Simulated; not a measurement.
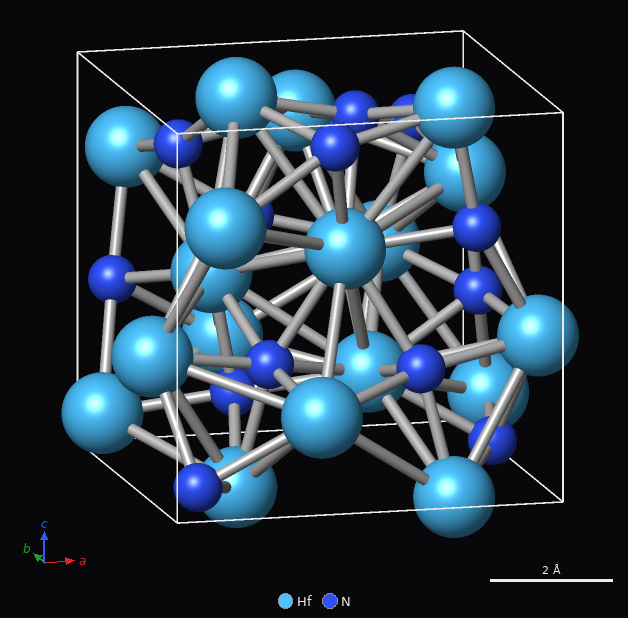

We look at a ball-and-stick model of the crystal slightly off an axis. The edges of the conventional unit cell are marked.

The box has a = 6.564 Å, b = 6.564 Å, c = 6.564 Å, α = 90.00°, β = 90.00°, γ = 90.00°.

The composition is Hf3N4.

> Which Bravais lattice does it have?

Body-centred cubic.

> Give the coordination environment of N.

Each N has six Hf in a distorted octahedral arrangement at about 2.2 to 2.4 Å.

> Does the bonding give isolated units, chains, sheets or a framework?

The bonds build a three-dimensional framework.

The cell started as a structure as deposited in the Crystallography Open Database. The cell was then strained or its atoms displaced on purpose. The atoms were relaxed in a fixed cell with DFT, PBE, plane-wave PAW, scalar-relativistic, frozen cores.

At this level of theory the cell isn't at rest (compressed, at 21 GPa), so its distances can differ from those at equilibrium, the more so the softer the solid.

Timing: the run behind this (14 atoms in its input) took 14 s of wall time on 4 threads of AMD EPYC 9R14 (Zen 4), with a peak memory of 0.92 GiB. The host was shared with other jobs. The program was a development build.
